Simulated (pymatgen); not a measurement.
# K₂NiF₆: X-ray and neutron lines compared

K₂NiF₆ (space group Fm3̄m, No. 225), a = 8.003 Å (computed by DFT). Both patterns were computed from this one structure by kinematic theory, for Cu Kα radiation (1.5418 Å) and neutrons of 1.225 Å (nuclear scattering alone). The axis Q = 4π sin θ/λ doesn’t depend on the wavelength, so lines of the same planes stand at the same place.

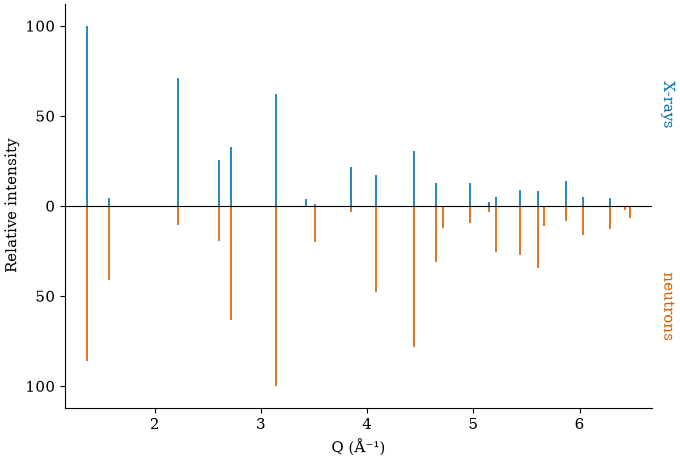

In the range that both cover, (111) (d = 4.620 Å) is the strongest line with X-rays and (400) (d = 2.001 Å) with neutrons. (440) goes from 31 % with X-rays to 78 % with neutrons. (220) goes from 71 % with X-rays to 11 % with neutrons. X-rays scatter from electrons, so Ni with 28 of them outweighs F with 9, and the atoms' scattering falls off towards high Q. Neutrons scatter from nuclei, without such a fall-off, and with scattering lengths that have nothing to do with the number of electrons: 10.3 fm for Ni, 3.7 fm for K and 5.7 fm for F. The X-ray pattern was computed with the atoms at rest, the neutron pattern with B factors of 1.2 to 1.7 Å². Both patterns are scaled to their strongest line in the range shown; lines under about 0.5 % are missing. The run says nothing on whether this crystal structure is the stable one.

Wall times of the underlying runs (pymatgen, K2NiF6), all on 1 thread of Arm Neoverse V1, shared host:

| run | wall time |
| --- | --- |
| X-ray powder pattern | 1.9 s |
| neutron powder pattern | 2 s |
